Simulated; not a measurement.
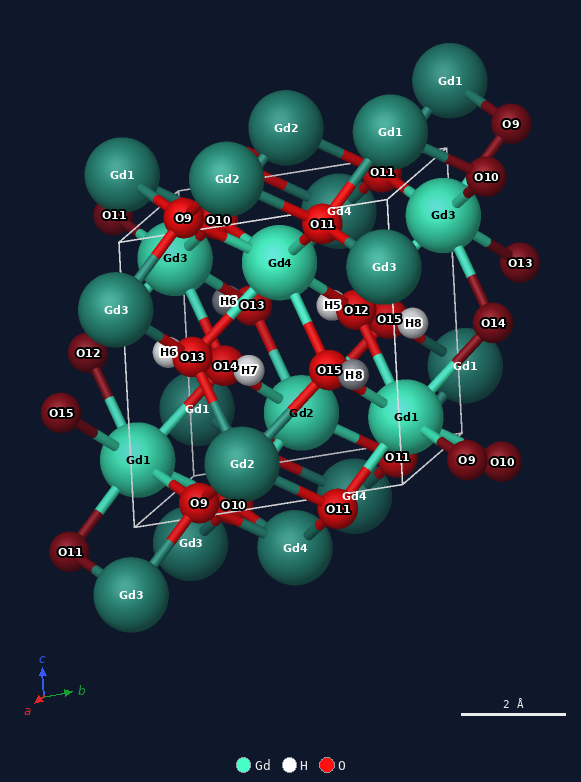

The structure as given in the input (ball-and-stick view of the cell of the calculation, seen slightly off an axis; neighbours outside the cell are drawn fainter; atoms are numbered from 1 in the order of the input). An atom can appear more than once, as a periodic image.

Run report: Gd4H4O7, geometry relaxation (part 1 of 3)

Gd4H4O7 (defect cell, 15 atoms in the cell), computed with DFT PBEsol+U, scalar-relativistic, plane waves, PAW, Ueff = 6 eV on Gd f, spin-polarised.

The structure derives from a Materials Project entry. It belongs to a series of runs on one base structure; here: V_O, charge +0, atoms relaxed at the host's cell. Figures and captions count atoms from 1; the log counts them from 0 in places.

Input
```yaml
crystal:
  lattice:
    - [-4.3261377553, 3.6877622787, -0.0027711824]
    - [-4.3261377553, -3.6877622787, -0.0027711824]
    - [-1.9444389236, 0.0, 5.7273876323]
  atoms:
    - { symbol: Gd, position: [0.7085050045, 0.9585050045, 0.1901733481], spin: 7.53 }
    - { symbol: Gd, position: [0.2085050045, 0.4585050045, 0.1901733481], spin: 7.53 }
    - { symbol: Gd, position: [0.2914949955, 0.0414949955, 0.8098266519], spin: 7.53 }
    - { symbol: Gd, position: [0.7914949955, 0.5414949955, 0.8098266519], spin: 7.53 }
    - { symbol: H, position: [0.3830694443, 0.6330694443, 0.5731462144] }
    - { symbol: H, position: [0.8830694443, 0.1330694443, 0.5731462144] }
    - { symbol: H, position: [0.6169305557, 0.3669305557, 0.4268537856] }
    - { symbol: H, position: [0.1169305557, 0.8669305557, 0.4268537856] }
    - { symbol: O, position: [0.9927575344, 0.2427575344, 0.047503365] }
    - { symbol: O, position: [0.5072424656, 0.2572424656, 0.952496635] }
    - { symbol: O, position: [0.0072424656, 0.7572424656, 0.952496635] }
    - { symbol: O, position: [0.498259999, 0.748259999, 0.5605370333] }
    - { symbol: O, position: [0.998259999, 0.248259999, 0.5605370333] }
    - { symbol: O, position: [0.501740001, 0.251740001, 0.4394629667] }
    - { symbol: O, position: [0.001740001, 0.751740001, 0.4394629667] }
  host:
    lattice:
      - [4.3261377553, 0.0, 0.0027711824]
      - [0.0, 3.6877622787, 0.0]
      - [-1.9444389236, 0.0, 5.7273876323]
    atoms:
      - { symbol: Gd, position: [0.3329899911, 0.75, 0.1901733481] }
      - { symbol: Gd, position: [0.6670100089, 0.25, 0.8098266519] }
      - { symbol: H, position: [0.9838611114, 0.75, 0.5731462144] }
      - { symbol: H, position: [0.0161388886, 0.25, 0.4268537856] }
      - { symbol: O, position: [0.7644849312, 0.75, 0.047503365] }
      - { symbol: O, position: [0.2355150688, 0.25, 0.952496635] }
      - { symbol: O, position: [0.7534800019, 0.75, 0.5605370333] }
      - { symbol: O, position: [0.2465199981, 0.25, 0.4394629667] }
basis:
  ecutwfc: 420
  xc_grid: 2
kpoints:
  mp_grid: { grid: [2, 2, 2], shift: [0.5, 0.5, 0.5] }
hamiltonian:
  xc: pbesol
  hubbard: { sites: [{ species: Gd, l: f, u_eff: 6.0 }] }
scf:
  occupations: { method: gaussian, width: 0.02 }
  lower_state_search: "off"
output:
  forces: true
  stress: false
  eigenvalues: true
  populations: true
  hubbard: { sites: [{ species: Gd, l: f }] }
  charged_corrections: { defect_position: [0.49275753, 0.74275753, 0.04750336] }
  write_density: true
  write_potential: true
  elf: true
  volumetric_format: npy
magnetization:
  spin_polarized: true
relax:
  adjacent_minimum: "off"
  f_tol: 0.03
  max_steps: 40
```

Machine: 8 threads of Intel Xeon (Granite Rapids), 32 GiB of memory available, shared host.

Launch command:
```bash
dft run input.yaml --threads 8 --pin off --max-ram 14336MiB --backend cpu --events-out ev --progress --plain --runs-dir out
```

The program's output
```
Gd: projections on atomic orbitals take those of the free atom [Kr 4d10] 4f7 5s2 5p6 5d1 6s2, of charge +0.00 (hamiltonian.pseudopotentials.projection_atoms); the dataset's partial waves leave at most 2.5e-4 of an orbital's norm unspanned inside its sphere
H: projections on atomic orbitals take those of the free atom 1s1, of charge +0.00 (hamiltonian.pseudopotentials.projection_atoms); the dataset's partial waves leave at most 1.2e-11 of an orbital's norm unspanned inside its sphere
O: projections on atomic orbitals take those of the free atom [He] 2s2 2p4, of charge +0.00 (hamiltonian.pseudopotentials.projection_atoms); the dataset's partial waves leave at most 1.9e-8 of an orbital's norm unspanned inside its sphere
Engine: dft, x86_64-unknown-linux-gnu
Pseudopotentials: kind: paw
Pseudopotential: Gd, paw, valence charge 18, recommended cutoff 420 eV (normal), Gd.paw
Pseudopotential: H, paw, valence charge 1, recommended cutoff 420 eV (normal), H.paw
Pseudopotential: O, paw, valence charge 6, recommended cutoff 420 eV (normal), O.paw
Functional definition: PBEsol
  exchange = pbesol_x
  correlation = pbesol_c
Crystal: 15 atoms, lattice volume = 182.787 Å³
Basis set: ecut = 420 eV, 3587 PW (Γ), exchange–correlation on 80×80×90 points (8 copies of the dense FFT grid, shifted against one another)
Bands: 90, of which v1, the nominal top of the filled ones, is band 59 counted from 1 (58 counted from 0)
Symmetry: 2 space group operations
Space group: Cm (ITA 8), of the structure as read, at distance tolerance 5.7e-5 Å
Magnetic group: BNS 8.32 (UNI 39), of the structure as read, at distance tolerance 5.7e-5 Å
k-points: 3 of 8 (time reversal used)
Non-local potential: Gd, projectors of the file, l = 0: 3, l = 1: 2, l = 2: 2, l = 3: 3
Non-local potential: H, projectors of the file, l = 0: 2, l = 1: 1
Non-local potential: O, projectors of the file, l = 0: 2, l = 1: 2, l = 2: 1
PAW form: soft (Blöchl's): semilocal exchange-correlation on the pseudo side does not see the compensation charge
PAW frozen core: Gd, regenerated for the run's functional, and the local potential with it (the file was generated under x = pbe(κ = 0.804, μ = 0.2195149727645171), c = pbe(β = 0.06672455060314922))
PAW frozen core: O, regenerated for the run's functional, and the local potential with it (the file was generated under x = pbe(κ = 0.804, μ = 0.2195149727645171), c = pbe(β = 0.06672455060314922))
PAW one-centre angular grid: Gd, 590 points (default); XC on 64 Gauss nodes
PAW one-centre angular grid: H, 110 points (default); XC on 64 Gauss nodes
PAW one-centre angular grid: O, 110 points (default); XC on 64 Gauss nodes
Initial density: superposition of atomic densities (chi_scale 0.1, normalization cell, long waves kept (reshape's long-wave potential 0.11 eV rms))
Starting moments: Σ|m| = 30.12 μB on 4 of 15 sites
Initial wavefunctions: pseudopotential atomic-orbital guess
Functional: x = pbesol(κ = 0.804, μ = 0.12345679012345678), c = pbesol(β = 0.046)
SCF iter   1: F=—  HF=-40910.321992 eV  |F-HF|=—  |Δ(HF+E_count)|=         —  Δρ=2.16e-1 (↑2.16e-1 ↓1.99e-1)  dr2=2.80e1  dr2_m=6.86e1  M=28.000 μB ∫|m|=29.115 μB  β_m=1.00  ethr=3.10e-3  ⟨swp⟩=5.5  Hψ=1856  notcnv=0  defer=1
preconditioner: auto → Resta (q_TF=auto, 2.536 Å⁻¹)  ε∞=5.5  [insulator: Δε(μ)=0.165 eV  Ē_g=13.531 eV  σ=0.020 eV  W_gap=1.00  n_scr=50 (ndim 8)  ℏωp=28.8 eV  f_vac=0.000  D(μ)=0.00/eV (n_scr^D=0)  ε∞_Penn≈5.5]
spin=Collinear: Resta preconditioning applied to the charge; magnetization (m = ρ↑ − ρ↓) channel mixes plain (no charge-response kernel on spin).
SCF iter   2: F=—  HF=-40898.941812 eV  |F-HF|=—  |Δ(HF+E_count)|=    1.14e1  Δρ=4.27e-2 (↑3.78e-2 ↓4.27e-2)  dr2=9.31e0  dr2_m=1.69e0  M=28.000 μB ∫|m|=28.607 μB  β_m=1.00  ethr=3.10e-3  ⟨swp⟩=3.5  Hψ=1269  notcnv=0  defer=79
SCF iter   3: F=—  HF=-40905.824027 eV  |F-HF|=—  |Δ(HF+E_count)|=    6.88e0  Δρ=1.73e-2 (↑1.73e-2 ↓1.47e-2)  dr2=4.19e0  dr2_m=3.35e-2  M=28.000 μB ∫|m|=28.441 μB  β_m=1.00  ethr=3.10e-3  ⟨swp⟩=3.0  Hψ=1007  notcnv=0  defer=79
SCF iter   4: F=—  HF=-40911.498511 eV  |F-HF|=—  |Δ(HF+E_count)|=    5.67e0  Δρ=7.79e-3 (↑7.79e-3 ↓6.08e-3)  dr2=2.54e-1  dr2_m=9.13e-3  M=28.000 μB ∫|m|=28.437 μB  β_m=1.00  ethr=3.10e-3  ⟨swp⟩=4.8  Hψ=1315  notcnv=0  defer=71
SCF iter   5: F=—  HF=-40914.460877 eV  |F-HF|=—  |Δ(HF+E_count)|=    2.96e0  Δρ=4.94e-3 (↑4.94e-3 ↓4.10e-3)  dr2=1.10e-1  dr2_m=2.46e-3  M=28.000 μB ∫|m|=28.445 μB  β_m=0.30  ethr=2.15e-4  ⟨swp⟩=3.3  Hψ=1261  notcnv=0  defer=67
SCF iter   6: F=—  HF=-40915.950572 eV  |F-HF|=—  |Δ(HF+E_count)|=    1.49e0  Δρ=2.56e-3 (↑2.56e-3 ↓1.50e-3)  dr2=1.52e-2  dr2_m=4.04e-3  M=28.000 μB ∫|m|=28.445 μB  β_m=1.00  ethr=9.36e-5  ⟨swp⟩=3.7  Hψ=1129  notcnv=0  defer=67
SCF iter   7: F=—  HF=-40916.698676 eV  |F-HF|=—  |Δ(HF+E_count)|=   7.48e-1  Δρ=9.71e-4 (↑8.45e-4 ↓9.71e-4)  dr2=3.48e-3  dr2_m=1.38e-4  M=28.000 μB ∫|m|=28.452 μB  β_m=0.30  ethr=1.29e-5  ⟨swp⟩=2.8  Hψ=1053  notcnv=0  defer=67
SCF iter   8: F=—  HF=-40917.053400 eV  |F-HF|=—  |Δ(HF+E_count)|=   3.55e-1  Δρ=7.90e-4 (↑4.24e-4 ↓7.90e-4)  dr2=1.24e-3  dr2_m=4.22e-4  M=28.000 μB ∫|m|=28.448 μB  β_m=0.30  ethr=2.95e-6  ⟨swp⟩=2.5  Hψ=1118  notcnv=0  defer=67
Mixer restart at iter 8: flushing history
spin-set hold released at iteration 8 (site moments contracting): the magnetisation degrees of freedom join the quasi-Newton model from the next iteration; the mixer history was flushed
SCF iter   9: F=—  HF=-40917.228984 eV  |F-HF|=—  |Δ(HF+E_count)|=   1.76e-1  Δρ=7.92e-4 (↑4.39e-4 ↓7.92e-4)  dr2=7.67e-4  dr2_m=5.38e-4  M=28.000 μB ∫|m|=28.446 μB  β_m=0.65  ethr=1.05e-6  ⟨swp⟩=2.5  Hψ=1011  notcnv=0  defer=67
SCF iter  10: F=—  HF=-40917.404717 eV  |F-HF|=—  |Δ(HF+E_count)|=   1.76e-1  Δρ=5.29e-4 (↑5.29e-4 ↓2.53e-4)  dr2=2.51e-4  dr2_m=2.29e-4  M=28.000 μB ∫|m|=28.445 μB  β_m=0.71  ethr=6.50e-7  ⟨swp⟩=3.5  Hψ=1137  notcnv=0  defer=67
SCF iter  11: F=—  HF=-40917.404745 eV  |F-HF|=—  |Δ(HF+E_count)|=   2.73e-5  Δρ=1.57e-4 (↑1.31e-4 ↓1.57e-4)  dr2=7.57e-5  dr2_m=1.55e-5  M=28.000 μB ∫|m|=28.447 μB  β_m=0.72  ethr=2.13e-7  ⟨swp⟩=2.2  Hψ=940  notcnv=0  defer=67
SCF iter  12: F=—  HF=-40917.404744 eV  |F-HF|=—  |Δ(HF+E_count)|=   6.40e-7  Δρ=8.63e-5 (↑8.63e-5 ↓6.48e-5)  dr2=2.91e-5  dr2_m=3.75e-6  M=28.000 μB ∫|m|=28.448 μB  β_m=0.73  ethr=6.42e-8  ⟨swp⟩=2.5  Hψ=995  notcnv=0  defer=67
SCF iter  13: F=-40917.404744 eV  HF=-40917.404747 eV  |F-HF|=2.92e-6  |Δ(HF+E_count)|=   2.46e-6  Δρ=4.68e-5 (↑4.68e-5 ↓2.10e-5)  dr2=5.03e-6  dr2_m=1.14e-6  M=28.000 μB ∫|m|=28.449 μB  ethr=1.91e-8  ⟨swp⟩=22.2  Hψ=6135  notcnv=0
SCF 1 converged in 13 iterations: F = -40917.404744 eV  dr2 = 5.03e-6
  greatest PAW one-centre occupation: 0.999 electrons in one spin orbital (limit 2), on the Gd atom at site 0 (counted from 0), in its partial waves of l = 0
relax step   1: F+E_penalty+E_count = -40917.40474365 eV  Δ(F+E_penalty+E_count) = +0.000e0 eV  max|allowed force component| = 6.037e-1 eV/Å  Δτ_max = 0.0000 Å  (13 SCF iters, dr2 threshold 2.25e-5 eV, accepted)
Initial density: handed on by an earlier stage of this run
Starting moments: Σ|m| = 30.12 μB on 4 of 15 sites; this step starts from the density that it was given
Initial wavefunctions: those handed on with the density
iter 1 solved again at ethr=1.33e-3 eV; its pass at ethr=3.10e-3 eV (dr2=1.57e0 eV) is discarded
SCF iter   1: F=—  HF=-40913.367114 eV  |F-HF|=—  |Δ(HF+E_count)|=         —  Δρ=9.19e-2 (↑7.95e-2 ↓9.19e-2)  dr2=1.58e0  dr2_m=1.20e1  M=28.000 μB ∫|m|=28.588 μB  β_m=0.30  ethr=1.33e-3  ⟨swp⟩=1.0  Hψ=2430  notcnv=0  defer=60
preconditioner: auto → Resta (q_TF=auto, 2.536 Å⁻¹)  ε∞=4.7  [insulator: Δε(μ)=0.203 eV  Ē_g=15.072 eV  σ=0.020 eV  W_gap=1.00  n_scr=50 (ndim 8)  ℏωp=28.8 eV  f_vac=0.017  D(μ)=0.00/eV (n_scr^D=0)  ε∞_Penn≈4.7]
spin=Collinear: Resta preconditioning applied to the charge; magnetization (m = ρ↑ − ρ↓) channel mixes plain (no charge-response kernel on spin).
SCF iter   2: F=—  HF=-40915.161521 eV  |F-HF|=—  |Δ(HF+E_count)|=    1.79e0  Δρ=6.63e-2 (↑5.71e-2 ↓6.63e-2)  dr2=5.64e-1  dr2_m=6.24e0  M=28.000 μB ∫|m|=28.541 μB  β_m=0.65  ethr=1.33e-3  ⟨swp⟩=2.3  Hψ=919  notcnv=0  defer=60
SCF iter   3: F=—  HF=-40917.296953 eV  |F-HF|=—  |Δ(HF+E_count)|=    2.14e0  Δρ=6.39e-3 (↑6.39e-3 ↓6.07e-3)  dr2=2.03e-1  dr2_m=1.03e-2  M=28.000 μB ∫|m|=28.488 μB  β_m=0.57  ethr=4.78e-4  ⟨swp⟩=3.2  Hψ=1126  notcnv=0  defer=68
SCF iter   4: F=—  HF=-40917.257078 eV  |F-HF|=—  |Δ(HF+E_count)|=   3.99e-2  Δρ=1.08e-3 (↑8.08e-4 ↓1.08e-3)  dr2=3.71e-3  dr2_m=5.79e-4  M=28.000 μB ∫|m|=28.480 μB  β_m=0.65  ethr=1.72e-4  ⟨swp⟩=2.3  Hψ=875  notcnv=0  defer=71
SCF iter   5: F=—  HF=-40917.256152 eV  |F-HF|=—  |Δ(HF+E_count)|=   9.26e-4  Δρ=4.15e-4 (↑3.44e-4 ↓4.15e-4)  dr2=6.30e-4  dr2_m=7.01e-5  M=28.000 μB ∫|m|=28.478 μB  β_m=0.74  ethr=3.14e-6  ⟨swp⟩=2.3  Hψ=1004  notcnv=0  defer=71
SCF iter   6: F=—  HF=-40917.256172 eV  |F-HF|=—  |Δ(HF+E_count)|=   2.00e-5  Δρ=2.14e-4 (↑2.14e-4 ↓1.82e-4)  dr2=2.57e-4  dr2_m=6.13e-6  M=28.000 μB ∫|m|=28.475 μB  β_m=0.65  ethr=5.34e-7  ⟨swp⟩=2.2  Hψ=904  notcnv=0  defer=71
SCF iter   7: F=—  HF=-40917.256128 eV  |F-HF|=—  |Δ(HF+E_count)|=   4.42e-5  Δρ=5.76e-5 (↑5.44e-5 ↓5.76e-5)  dr2=2.54e-5  dr2_m=1.14e-6  M=28.000 μB ∫|m|=28.475 μB  β_m=0.83  ethr=2.17e-7  ⟨swp⟩=2.0  Hψ=808  notcnv=0  defer=71
SCF iter   8: F=-40917.256130 eV  HF=-40917.256138 eV  |F-HF|=7.25e-6  |Δ(HF+E_count)|=   9.85e-6  Δρ=4.24e-5 (↑4.24e-5 ↓3.48e-5)  dr2=9.35e-6  dr2_m=9.82e-8  M=28.000 μB ∫|m|=28.474 μB  ethr=1.93e-8  ⟨swp⟩=21.8  Hψ=5755  notcnv=0
SCF 2 converged in 8 iterations: F = -40917.256130 eV  dr2 = 9.35e-6
[... from here on the iterations of each SCF are left out, up to the last one ...]
relax step   2: F+E_penalty+E_count = -40917.25613046 eV  Δ(F+E_penalty+E_count) = +1.486e-1 eV  max|allowed force component| = 1.116e0 eV/Å  Δτ_max = 0.1783 Å  (8 SCF iters, dr2 threshold 2.28e-5 eV, rejected (line search))
preconditioner: auto → Resta (q_TF=auto, 2.536 Å⁻¹)  ε∞=4.7  [insulator: Δε(μ)=0.857 eV  Ē_g=14.983 eV  σ=0.020 eV  W_gap=1.00  n_scr=50 (ndim 8)  ℏωp=28.8 eV  f_vac=0.019  D(μ)=0.00/eV (n_scr^D=0)  ε∞_Penn≈4.7]
spin=Collinear: Resta preconditioning applied to the charge; magnetization (m = ρ↑ − ρ↓) channel mixes plain (no charge-response kernel on spin).
SCF 3 converged in 10 iterations: F = -40917.495482 eV  dr2 = 4.28e-8
relax step   3: F+E_penalty+E_count = -40917.49548152 eV  Δ(F+E_penalty+E_count) = -9.074e-2 eV  max|allowed force component| = 8.232e-2 eV/Å  Δτ_max = 0.0859 Å  (10 SCF iters, accepted)
preconditioner: auto → Resta (q_TF=auto, 2.536 Å⁻¹)  ε∞=4.7  [insulator: Δε(μ)=0.719 eV  Ē_g=15.024 eV  σ=0.020 eV  W_gap=1.00  n_scr=50 (ndim 8)  ℏωp=28.8 eV  f_vac=0.020  D(μ)=0.00/eV (n_scr^D=0)  ε∞_Penn≈4.7]
spin=Collinear: Resta preconditioning applied to the charge; magnetization (m = ρ↑ − ρ↓) channel mixes plain (no charge-response kernel on spin).
SCF 4 converged in 9 iterations: F = -40917.506080 eV  dr2 = 2.62e-8
relax step   4: F+E_penalty+E_count = -40917.50608011 eV  Δ(F+E_penalty+E_count) = -1.060e-2 eV  max|allowed force component| = 1.358e-1 eV/Å  Δτ_max = 0.0974 Å  (9 SCF iters, accepted)
preconditioner: auto → Resta (q_TF=auto, 2.536 Å⁻¹)  ε∞=4.7  [insulator: Δε(μ)=0.751 eV  Ē_g=15.022 eV  σ=0.020 eV  W_gap=1.00  n_scr=50 (ndim 8)  ℏωp=28.8 eV  f_vac=0.020  D(μ)=0.00/eV (n_scr^D=0)  ε∞_Penn≈4.7]
spin=Collinear: Resta preconditioning applied to the charge; magnetization (m = ρ↑ − ρ↓) channel mixes plain (no charge-response kernel on spin).
SCF 5 converged in 7 iterations: F = -40917.511005 eV  dr2 = 2.87e-7
relax step   5: F+E_penalty+E_count = -40917.51100531 eV  Δ(F+E_penalty+E_count) = -4.925e-3 eV  max|allowed force component| = 1.905e-1 eV/Å  Δτ_max = 0.0487 Å  (7 SCF iters, dr2 threshold 1.15e-6 eV, accepted)
preconditioner: auto → Resta (q_TF=auto, 2.536 Å⁻¹)  ε∞=4.7  [insulator: Δε(μ)=0.774 eV  Ē_g=15.022 eV  σ=0.020 eV  W_gap=1.00  n_scr=50 (ndim 8)  ℏωp=28.8 eV  f_vac=0.020  D(μ)=0.00/eV (n_scr^D=0)  ε∞_Penn≈4.7]
spin=Collinear: Resta preconditioning applied to the charge; magnetization (m = ρ↑ − ρ↓) channel mixes plain (no charge-response kernel on spin).
SCF 6 converged in 4 iterations: F = -40917.513422 eV  dr2 = 2.12e-5
relax step   6: F+E_penalty+E_count = -40917.51342188 eV  Δ(F+E_penalty+E_count) = -2.417e-3 eV  max|allowed force component| = 1.143e-1 eV/Å  Δτ_max = 0.0360 Å  (4 SCF iters, dr2 threshold 3.63e-5 eV, accepted)
preconditioner: auto → Resta (q_TF=auto, 2.536 Å⁻¹)  ε∞=4.7  [insulator: Δε(μ)=0.790 eV  Ē_g=15.023 eV  σ=0.020 eV  W_gap=1.00  n_scr=50 (ndim 8)  ℏωp=28.8 eV  f_vac=0.021  D(μ)=0.00/eV (n_scr^D=0)  ε∞_Penn≈4.7]
spin=Collinear: Resta preconditioning applied to the charge; magnetization (m = ρ↑ − ρ↓) channel mixes plain (no charge-response kernel on spin).
SCF 7 converged in 5 iterations: F = -40917.513945 eV  dr2 = 3.35e-6
relax step   7: F+E_penalty+E_count = -40917.51394468 eV  Δ(F+E_penalty+E_count) = -5.228e-4 eV  max|allowed force component| = 4.477e-2 eV/Å  Δτ_max = 0.0198 Å  (5 SCF iters, dr2 threshold 4.71e-6 eV, accepted)
```

The PBEsol+U relaxation behind this (15 atoms in its input) took 10 s (wall time) on 8 threads of Intel Xeon 6975P-C (Granite Rapids). The machine was shared, so the time is rough. The program was a development build.
